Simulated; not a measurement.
# TiH2 (singlet): the correlation ladder at distance Ti1–H2 = 1.847 Å, def2-SVP

Aim: climb from Hartree-Fock through coupled cluster and multireference methods for TiH2 (singlet) at one geometry and basis, and see what each rung misses.

Program: an electronic-structure code, Gaussian basis. Level of theory: def2-SVP, core rule «outside noble gas», up to 9 orbitals frozen. These are calculated values, not measurements.

The runs, in order: UHF; CCSD(T) on RHF; CCSD(T) on UHF; CISD; CCSDT(Q) on RHF; CCSDT(Q) on UHF; CASSCF and MRCISD+Q, 2 electrons in 2 orbitals; CASSCF and NEVPT2, 2 electrons in 2 orbitals; CASSCF and MRCISD+Q, 6 electrons in 8 orbitals; CASSCF and NEVPT4(SD), 6 electrons in 8 orbitals; CASSCF and NEVPT2, 6 electrons in 8 orbitals; Full CI.

32 further runs of the same task are left out: 9 for a known fault of the program, 19 that didn't finish, 4 set aside as unsound or not needed.

## Step 1: What is computed

The geometry derives from a PBE0/def2-TZVP stationary point (not a proven minimum). One bond is set to the value named and the two fragments are kept rigid.

3 atoms, charge 0, spin multiplicity 1.

Atoms are counted from 1 here; the program's logs count them from 0.

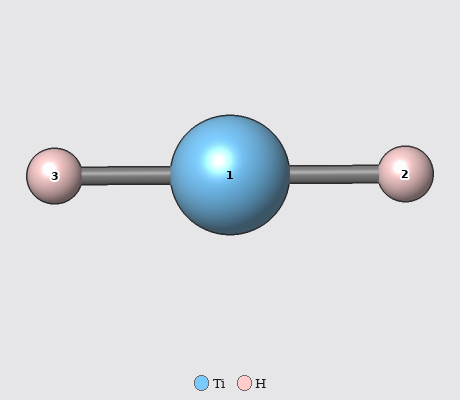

The geometry (titanium blue, hydrogen pink); atoms are numbered from 1 in the order of the file.

In the tables R marks a restricted determinant and U an unrestricted one; 'pair' is the active space of 2 electrons in 2 orbitals; 'valence' is the active space of 6 electrons in 8 orbitals; energies count from the table's Hartree-Fock row.

## Step 2: UHF

in.yaml

```yaml
crystal:
  periodic: [false, false, false]
  atoms:
    - {symbol: Ti, position_ang: [0.000000, 0.000000, 0.000000]}
    - {symbol: H, position_ang: [0.000000, 0.000000, -1.847400]}
    - {symbol: H, position_ang: [0.000000, 0.000000, 1.847400]}
basis:
  gaussian: {orbitals: def2-SVP}
magnetization: {spin_polarized: true, initial_magnetization: 0}
hamiltonian: {xc: hf}
output: {orbitals: {seedname: orbitals}}
```

Command:

```bash
$ dft run in.yaml --threads 1 --pin off --events-out ev --progress --plain --max-ram 2393MiB
```

Output:

```text
Functional definition: HF
  name "HF"
  cite "Fock, Z. Phys. 61, 126 (1930) doi:10.1007/BF01340294"
  parent pbe
  exchange = exact_x
  correlation = 0
460 factors; integrals over basis functions are off by at most 1.5e-3 eV
mean field evaluation 1: about -23105.5796 eV, gradient 2.0e1 eV
mean field evaluation 2: about -23105.6041 eV, gradient 2.0e1 eV
mean field evaluation 4: about -23111.2391 eV, gradient 2.2e0 eV
mean field evaluation 8: about -23111.3200 eV, gradient 4.7e-2 eV
mean field evaluation 16: about -23111.3200 eV, gradient 3.9e-4 eV
mean field evaluation 32: about -23112.2648 eV, gradient 1.2e0 eV
mean field evaluation 64: about -23113.1269 eV, gradient 1.8e-3 eV
mean field evaluation 96: about -23113.1233 eV, gradient 8.1e-2 eV
mean field evaluation 128: about -23105.5796 eV, gradient 2.0e1 eV
mean field evaluation 160: about -23113.1230 eV, gradient 2.7e-2 eV
mean field evaluation 192: about -23113.1005 eV, gradient 7.4e-2 eV
mean field evaluation 224: about -23113.1268 eV, gradient 2.7e-4 eV
mean field evaluation 256: about -23113.1132 eV, gradient 6.0e-2 eV
mean field evaluation 288: about -23113.0341 eV, gradient 3.1e-1 eV
mean field evaluation 320: about -23111.5418 eV, gradient 1.2e1 eV
mean field evaluation 352: about -23112.9943 eV, gradient 5.2e-1 eV
mean field evaluation 384: about -23113.0698 eV, gradient 1.8e-2 eV
mean field evaluation 416: about -23112.9428 eV, gradient 5.4e0 eV
mean field evaluation 448: about -23113.1168 eV, gradient 9.5e-1 eV
mean field evaluation 480: about -23095.4644 eV, gradient 2.8e1 eV
mean field -23113.12722284 eV, -849.3917587989 hartree, gradient 3.3e-6 eV, S^2 0.989686; 10 other end points of the search recorded, 0 dependent functions left out
reference -23113.12722284 eV, -849.3917587989 hartree; 12, 12 occupied and 29, 29 virtual orbitals, 460 factors
Total energy: -23113.12722284 eV, -849.3917587989 hartree
```

Run time: 7.5 s. Hardware: 1 thread of Arm Neoverse N1, shared host.

From the report: ⟨S²⟩ of the determinant 0.990 (pure singlet: 0.00). The determinant is far from a pure spin state, so its energy mixes those of several spin states (harmless only where they are near-degenerate, as at dissociation).

The unrestricted solution breaks the spin symmetry, so the restricted determinant is unstable here.

## Step 3: CCSD(T) on RHF

Changes to in.yaml since step 2:

```diff
@@ -8,4 +8,3 @@
   gaussian: {orbitals: def2-SVP}
-magnetization: {spin_polarized: true, initial_magnetization: 0}
-hamiltonian: {xc: hf}
-output: {orbitals: {seedname: orbitals}}
+magnetization: {spin_polarized: false}
+correlation: {method: ccsd_t, electrons: outside_noble_gas}
```

Same command.

Output, cut to the lines that bear on the results:

```text
Functional definition: HF
  name "HF"
  cite "Fock, Z. Phys. 61, 126 (1930) doi:10.1007/BF01340294"
  parent pbe
[...]
460 factors; integrals over basis functions are off by at most 1.5e-3 eV
[...]
mean field -23112.07863377 eV, -849.3532238614 hartree, gradient 3.8e-6 eV, S^2 0.000000; 11 other end points of the search recorded, 0 dependent functions left out; unrestricted orbitals would lower it
[...]
determinant -23112.07863377 eV, -849.3532238614 hartree, with singles and doubles -23114.57340126 eV, -849.4449048757 hartree
determinant -23111.32004440 eV, -849.3253462162 hartree, with singles and doubles -23114.12083799 eV, -849.4282734825 hartree
determinant -23111.07093775 eV, -849.3161917159 hartree, with singles and doubles -23113.76785755 eV, -849.4153016903 hartree
determinant -23112.07863377 eV, -849.3532238614 hartree, with singles and doubles -23114.63573613 eV, -849.4471956398 hartree
determinant -23111.32004440 eV, -849.3253462162 hartree, with singles and doubles -23114.49213232 eV, -849.4419182973 hartree
[...]
unrestricted determinant -23113.12722278 eV, -849.3917587968 hartree, S^2 0.9896
9 core orbitals not correlated: weight in the atoms' cores, before any rotation towards them, 1.000 or more for the frozen orbitals, at most 0.000 for the correlated occupied ones
reference -23112.07863377 eV, -849.3532238614 hartree; 3, 3 occupied and 29, 29 virtual orbitals, 460 factors
second order -1.65468450 eV of doubles, -0.00000000 eV of singles
cycle   1  -2.55710279 eV  change   -4.3e-7 eV  update   7.5e-6
[...]
cycle  10  -2.55715750 eV  change   -3.1e-6 eV  update   8.6e-7
perturbative correction -0.09947383 eV, -0.0036555957 hartree
Total energy: -23114.73526510 eV, -849.4508532621 hartree
```

Run time: 3.6 s. Hardware: 1 thread of Arm Neoverse N1, shared host.

From the report: correlation -2.6566 eV; T1 0.012; largest double amplitude 0.25.

## Step 4: CCSD(T) on UHF

Changes to in.yaml since step 3:

```diff
@@ -8,3 +8,3 @@
   gaussian: {orbitals: def2-SVP}
-magnetization: {spin_polarized: false}
+magnetization: {spin_polarized: true, initial_magnetization: 0}
 correlation: {method: ccsd_t, electrons: outside_noble_gas}
```

Launched as before.

Output, cut to the lines that bear on the results:

```text
Functional definition: HF
  name "HF"
  cite "Fock, Z. Phys. 61, 126 (1930) doi:10.1007/BF01340294"
  parent pbe
[...]
460 factors; integrals over basis functions are off by at most 1.5e-3 eV
[...]
mean field -23113.12722284 eV, -849.3917587989 hartree, gradient 8.4e-10 eV, S^2 0.989688; 37 other end points of the search recorded, 0 dependent functions left out
determinant -23113.12722284 eV, -849.3917587989 hartree, with singles and doubles -23115.34199349 eV, -849.4731501194 hartree
determinant -23113.12676424 eV, -849.3917419458 hartree, with singles and doubles -23115.38770223 eV, -849.4748298846 hartree
determinant -23113.06981195 eV, -849.3896489876 hartree, with singles and doubles -23115.36387909 eV, -849.4739544002 hartree
determinant -23113.05771802 eV, -849.3892045440 hartree, with singles and doubles -23115.28216492 eV, -849.4709514599 hartree
[...]
determinant -23112.94822488 eV, -849.3851807453 hartree, with singles and doubles -23115.47777538 eV, -849.4781400115 hartree
determinant -23112.88334901 eV, -849.3827966010 hartree, with singles and doubles -23115.30448275 eV, -849.4717716250 hartree
9 core orbitals not correlated: weight in the atoms' cores, before any rotation towards them, 0.999 or more for the frozen orbitals, at most 0.000 for the correlated occupied ones
reference -23113.12676424 eV, -849.3917419458 hartree; 3, 3 occupied and 29, 29 virtual orbitals, 460 factors
second order -1.55555846 eV of doubles, -0.00000000 eV of singles
cycle   1  -2.46960256 eV  change    2.5e-6 eV  update   6.2e-6
[...]
cycle  12  -2.46960857 eV  change   -8.3e-7 eV  update   3.8e-7
perturbative correction -0.09805326 eV, -0.0036033910 hartree
WARN: the results are in doubt because among natural orbitals full CI differs from the method by +1.318 eV
Total energy: -23115.69442607 eV, -849.4861017777 hartree
In doubt: among natural orbitals full CI differs from the method by +1.318 eV
```

Wall time 51 s (1 thread of Arm Neoverse N1, shared host).

From the report: ⟨S²⟩ of the determinant 0.985 (pure singlet: 0.00); correlation -2.5677 eV; T1 0.046; largest double amplitude 0.16. The determinant is far from a pure spin state, so its energy mixes those of several spin states (harmless only where they are near-degenerate, as at dissociation). Mind the lines of doubt at the end of the log.

## Step 5: CISD

Changes to in.yaml since step 4:

```diff
@@ -8,3 +8,2 @@
   gaussian: {orbitals: def2-SVP}
-magnetization: {spin_polarized: true, initial_magnetization: 0}
-correlation: {method: ccsd_t, electrons: outside_noble_gas}
+correlation: {active_space: {ras: {orbitals: [3, 0, 29], electrons: 6, max_holes: 2, max_particles: 2}, fixed_orbitals: true}}
```

Same command.

Output:

```text
Functional definition: HF
  name "HF"
  cite "Fock, Z. Phys. 61, 126 (1930) doi:10.1007/BF01340294"
  parent pbe
  exchange = exact_x
  correlation = 0
460 factors; integrals over basis functions are off by at most 1.5e-3 eV
mean field evaluation 1: about -23105.6138 eV, gradient 2.8e1 eV
mean field evaluation 2: about -23105.6186 eV, gradient 2.8e1 eV
mean field evaluation 4: about -23111.2419 eV, gradient 3.1e0 eV
mean field evaluation 8: about -23111.3200 eV, gradient 6.5e-2 eV
mean field evaluation 16: about -23111.3200 eV, gradient 1.2e-4 eV
mean field evaluation 32: about -23111.0709 eV, gradient 7.6e-2 eV
mean field evaluation 64: about -23112.0514 eV, gradient 2.9e0 eV
mean field -23112.07863377 eV, -849.3532238614 hartree, gradient 3.8e-6 eV, S^2 0.000000; 9 other end points of the search recorded, 0 dependent functions left out
reference -23112.07863377 eV, -849.3532238614 hartree; 12, 12 occupied and 29, 29 virtual orbitals, 460 factors
state -23114.40445116 eV, -849.4386960741 hartree
Total energy: -23114.40445116 eV, -849.4386960741 hartree
```

Run time: 2.1 s. Hardware: 1 thread of Arm Neoverse N1, shared host.

From the report: 1,516 determinants.

## Step 6: CCSDT(Q) on RHF

Changes to in.yaml since step 5:

```diff
@@ -8,2 +8,3 @@
   gaussian: {orbitals: def2-SVP}
-correlation: {active_space: {ras: {orbitals: [3, 0, 29], electrons: 6, max_holes: 2, max_particles: 2}, fixed_orbitals: true}}
+magnetization: {spin_polarized: false}
+correlation: {method: ccsdt_q, electrons: outside_noble_gas}
```

Launched as before.

Output, cut to the lines that bear on the results:

```text
Functional definition: HF
  name "HF"
  cite "Fock, Z. Phys. 61, 126 (1930) doi:10.1007/BF01340294"
  parent pbe
[...]
786 factors; integrals over basis functions are off by at most 1.5e-7 eV
[...]
mean field -23112.07865626 eV, -849.3532246879 hartree, gradient 1.8e-6 eV, S^2 0.000000; 11 other end points of the search recorded, 0 dependent functions left out; unrestricted orbitals would lower it
determinant -23112.07865626 eV, -849.3532246879 hartree, with singles and doubles -23114.57343803 eV, -849.4449062272 hartree
determinant -23111.32006846 eV, -849.3253471006 hartree, with singles and doubles -23114.12091950 eV, -849.4282764779 hartree
determinant -23111.07096142 eV, -849.3161925856 hartree, with singles and doubles -23113.76789517 eV, -849.4153030729 hartree
determinant -23112.07865626 eV, -849.3532246879 hartree, with singles and doubles -23114.63577325 eV, -849.4471970041 hartree
determinant -23111.32006846 eV, -849.3253471006 hartree, with singles and doubles -23114.49221834 eV, -849.4419214584 hartree
[...]
unrestricted determinant -23113.12724443 eV, -849.3917595924 hartree, S^2 0.9894
9 core orbitals not correlated: weight in the atoms' cores, before any rotation towards them, 1.000 or more for the frozen orbitals, at most 0.000 for the correlated occupied ones
reference -23112.07865626 eV, -849.3532246879 hartree; 3, 3 occupied and 29, 29 virtual orbitals, 786 factors
second order -1.65470879 eV of doubles, -0.00000000 eV of singles
cycle   1  -2.04154020 eV  change   -3.9e-1 eV  update   5.9e-2
[...]
cycle  42  -2.74363948 eV  change    8.1e-8 eV  update   3.4e-7
perturbative correction -0.01205875 eV, -0.0004431508 hartree
WARN: these amplitudes may be one of several solutions (largest doubles amplitude 0.56, level shift 0.00 eV)
Total energy: -23114.83435449 eV, -849.4544947300 hartree
```

Run time: 7.5 s. Hardware: 1 thread of Arm Neoverse N1, shared host.

From the report: correlation -2.7557 eV; T1 0.013; largest double amplitude 0.56. The report flags that the cluster equations may have other roots.

## Step 7: CCSDT(Q) on UHF

Changes to in.yaml since step 6:

```diff
@@ -8,3 +8,3 @@
   gaussian: {orbitals: def2-SVP}
-magnetization: {spin_polarized: false}
+magnetization: {spin_polarized: true, initial_magnetization: 0}
 correlation: {method: ccsdt_q, electrons: outside_noble_gas}
```

Same command.

Output, cut to the lines that bear on the results:

```text
Functional definition: HF
  name "HF"
  cite "Fock, Z. Phys. 61, 126 (1930) doi:10.1007/BF01340294"
  parent pbe
[...]
786 factors; integrals over basis functions are off by at most 1.5e-7 eV
[...]
mean field -23113.12724672 eV, -849.3917596766 hartree, gradient 1.5e-6 eV, S^2 0.989688; 40 other end points of the search recorded, 0 dependent functions left out
determinant -23113.12724672 eV, -849.3917596766 hartree, with singles and doubles -23115.34204047 eV, -849.4731518458 hartree
determinant -23113.12678826 eV, -849.3917428285 hartree, with singles and doubles -23115.38774835 eV, -849.4748315794 hartree
determinant -23113.06983509 eV, -849.3896498380 hartree, with singles and doubles -23115.36392320 eV, -849.4739560212 hartree
determinant -23113.05774136 eV, -849.3892054016 hartree, with singles and doubles -23115.28219798 eV, -849.4709526747 hartree
[...]
determinant -23112.94824796 eV, -849.3851815936 hartree, with singles and doubles -23115.47781345 eV, -849.4781414106 hartree
determinant -23112.88337171 eV, -849.3827974353 hartree, with singles and doubles -23115.30451726 eV, -849.4717728932 hartree
9 core orbitals not correlated: weight in the atoms' cores, before any rotation towards them, 0.999 or more for the frozen orbitals, at most 0.000 for the correlated occupied ones
reference -23113.12678826 eV, -849.3917428285 hartree; 3, 3 occupied and 29, 29 virtual orbitals, 786 factors
second order -1.55558983 eV of doubles, -0.00000000 eV of singles
cycle   1  -1.92480687 eV  change   -3.7e-1 eV  update   5.7e-2
[...]
cycle  49  -2.61228786 eV  change   -4.2e-8 eV  update   1.2e-7
perturbative correction -0.00302698 eV, -0.0001112393 hartree
WARN: the results are in doubt because among natural orbitals full CI differs from the method by +1.307 eV
Total energy: -23115.74210310 eV, -849.4878538760 hartree
In doubt: among natural orbitals full CI differs from the method by +1.307 eV
```

Wall time 96 s (1 thread of Arm Neoverse N1, shared host).

From the report: ⟨S²⟩ of the determinant 0.985 (pure singlet: 0.00); correlation -2.6153 eV; T1 0.052; largest double amplitude 0.21. The determinant is far from a pure spin state, so its energy mixes those of several spin states (harmless only where they are near-degenerate, as at dissociation). The program marks this result as in doubt; its last lines say why.

## Step 8: CASSCF and MRCISD+Q, 2 electrons in 2 orbitals

Changes to in.yaml since step 7:

```diff
@@ -8,3 +8,2 @@
   gaussian: {orbitals: def2-SVP}
-magnetization: {spin_polarized: true, initial_magnetization: 0}
-correlation: {method: ccsdt_q, electrons: outside_noble_gas}
+correlation: {method: fic_mrcisd_q, electrons: outside_noble_gas, active_space: {window: {electrons: 2, orbitals: 2}}}
```

Same command.

Output, cut to the lines that bear on the results:

```text
Functional definition: HF
  name "HF"
  cite "Fock, Z. Phys. 61, 126 (1930) doi:10.1007/BF01340294"
  parent pbe
[...]
460 factors; integrals over basis functions are off by at most 1.5e-3 eV
[...]
mean field -23112.07863377 eV, -849.3532238614 hartree, gradient 3.8e-6 eV, S^2 0.000000; 9 other end points of the search recorded, 0 dependent functions left out; unrestricted orbitals would lower it
reference -23112.07863377 eV, -849.3532238614 hartree; 12, 12 occupied and 29, 29 virtual orbitals, 460 factors
state -23112.49976318 eV, -849.3687000820 hartree
contracted CI cycle   1: correlation 0.00000000 eV, 0.0000000000 hartree, residual 1.06e1 eV
contracted CI cycle   2: correlation -1.95704511 eV, -0.0719200814 hartree, residual 1.93e0 eV
contracted CI cycle   3: correlation -2.04911684 eV, -0.0753036550 hartree, residual 8.76e-1 eV
[...]
contracted CI cycle  14: correlation -2.01918183 eV, -0.0742035635 hartree, residual 2.22e-2 eV
contracted CI cycle  15: correlation -2.01920635 eV, -0.0742044647 hartree, residual 1.95e-2 eV
contracted CI cycle  16: correlation -2.01921939 eV, -0.0742049441 hartree, residual 1.18e-2 eV
contracted CI cycle  17: correlation -2.01922430 eV, -0.0742051245 hartree, residual 7.39e-3 eV
contracted CI cycle  18: correlation -2.01922624 eV, -0.0742051955 hartree, residual 3.99e-3 eV
contracted CI cycle  19: correlation -2.01922671 eV, -0.0742052129 hartree, residual 1.51e-3 eV
contracted CI cycle  20: correlation -2.01922677 eV, -0.0742052150 hartree, residual 5.09e-4 eV
state -23112.43941648 eV, -849.3664823816 hartree; corrected -23114.71719138 eV, -849.4501890653 hartree
state -23112.49976318 eV, -849.3687000820 hartree; corrected -23114.78955516 eV, -849.4528483850 hartree
the orbitals are reached from a further start. From the first start the search ends at -23112.43941355 eV, -849.3664822737 hartree
Total energy: -23114.78955516 eV, -849.4528483850 hartree
```

Wall time 6.5 s (1 thread of Arm Neoverse N1, shared host).

From the report: 4 determinants; active occupations 1.52, 0.48.

## Step 9: CASSCF and NEVPT2, 2 electrons in 2 orbitals

Changes to in.yaml since step 8:

```diff
@@ -8,2 +8,2 @@
   gaussian: {orbitals: def2-SVP}
-correlation: {method: fic_mrcisd_q, electrons: outside_noble_gas, active_space: {window: {electrons: 2, orbitals: 2}}}
+correlation: {method: sc_nevpt2, electrons: outside_noble_gas, active_space: {window: {electrons: 2, orbitals: 2}}}
```

The command is unchanged.

Output, cut to the lines that bear on the results:

```text
Functional definition: HF
  name "HF"
  cite "Fock, Z. Phys. 61, 126 (1930) doi:10.1007/BF01340294"
  parent pbe
[...]
460 factors; integrals over basis functions are off by at most 1.5e-3 eV
[...]
mean field -23112.07863377 eV, -849.3532238614 hartree, gradient 3.8e-6 eV, S^2 0.000000; 9 other end points of the search recorded, 0 dependent functions left out; unrestricted orbitals would lower it
reference -23112.07863377 eV, -849.3532238614 hartree; 12, 12 occupied and 29, 29 virtual orbitals, 460 factors
state -23112.49976318 eV, -849.3687000820 hartree
state -23112.49976318 eV, -849.3687000820 hartree; corrected -23114.06649306 eV, -849.4262763431 hartree
state -23112.43941648 eV, -849.3664823816 hartree
state -23112.43941648 eV, -849.3664823816 hartree; corrected -23113.77312297 eV, -849.4154951909 hartree
state -23112.49976318 eV, -849.3687000820 hartree; corrected -23114.06649306 eV, -849.4262763431 hartree
the orbitals are reached from a further start. From the first start the search ends at -23112.43941355 eV, -849.3664822737 hartree
Total energy: -23114.06649306 eV, -849.4262763431 hartree
```

It took 6.5 s on 1 thread of Arm Neoverse N1, shared host.

From the report: 4 determinants; active occupations 1.52, 0.48.

## Step 10: CASSCF and MRCISD+Q, 6 electrons in 8 orbitals

Changes to in.yaml since step 9:

```diff
@@ -8,2 +8,2 @@
   gaussian: {orbitals: def2-SVP}
-correlation: {method: sc_nevpt2, electrons: outside_noble_gas, active_space: {window: {electrons: 2, orbitals: 2}}}
+correlation: {method: fic_mrcisd_q, electrons: outside_noble_gas, active_space: {window: {electrons: 6, orbitals: 8}, shells: [{species: H, l: s, shell: 1}, {species: Ti, l: s, shell: 4}, {species: Ti, l: d, shell: 3}]}}
```

The command is unchanged.

Output, cut to the lines that bear on the results:

```text
Functional definition: HF
  name "HF"
  cite "Fock, Z. Phys. 61, 126 (1930) doi:10.1007/BF01340294"
  parent pbe
[...]
786 factors; integrals over basis functions are off by at most 1.5e-7 eV
[...]
mean field -23112.07865626 eV, -849.3532246879 hartree, gradient 1.8e-6 eV, S^2 0.000000; 9 other end points of the search recorded, 0 dependent functions left out; unrestricted orbitals would lower it
reference -23112.07865626 eV, -849.3532246879 hartree; 12, 12 occupied and 29, 29 virtual orbitals, 786 factors
state -23113.01951098 eV, -849.3878004611 hartree
contracted CI cycle   1: correlation 0.00000000 eV, 0.0000000000 hartree, residual 1.03e1 eV
contracted CI cycle   2: correlation -1.68576136 eV, -0.0619505874 hartree, residual 2.47e0 eV
contracted CI cycle   3: correlation -1.79469028 eV, -0.0659536512 hartree, residual 6.90e-1 eV
contracted CI cycle   4: correlation -1.80278462 eV, -0.0662511126 hartree, residual 1.86e-1 eV
contracted CI cycle   5: correlation -1.80363577 eV, -0.0662823922 hartree, residual 5.94e-2 eV
contracted CI cycle   6: correlation -1.80372160 eV, -0.0662855462 hartree, residual 2.18e-2 eV
contracted CI cycle   7: correlation -1.80373135 eV, -0.0662859045 hartree, residual 6.23e-3 eV
contracted CI cycle   8: correlation -1.80373212 eV, -0.0662859330 hartree, residual 1.67e-3 eV
contracted CI cycle   9: correlation -1.80373218 eV, -0.0662859348 hartree, residual 4.52e-4 eV
state -23113.01951098 eV, -849.3878004611 hartree; corrected -23114.89836734 eV, -849.4568471591 hartree
Total energy: -23114.89836734 eV, -849.4568471591 hartree
Checks for a lower state left out: starts, orbital_swaps
```

It took 4.9 s on 1 thread of Arm Neoverse N1, shared host.

From the report: 436 determinants; active occupations 1.99, 1.99, 0.66, 0.66, 0.50, 0.09, 0.09, 0.01.

[end of part 1 of 2]
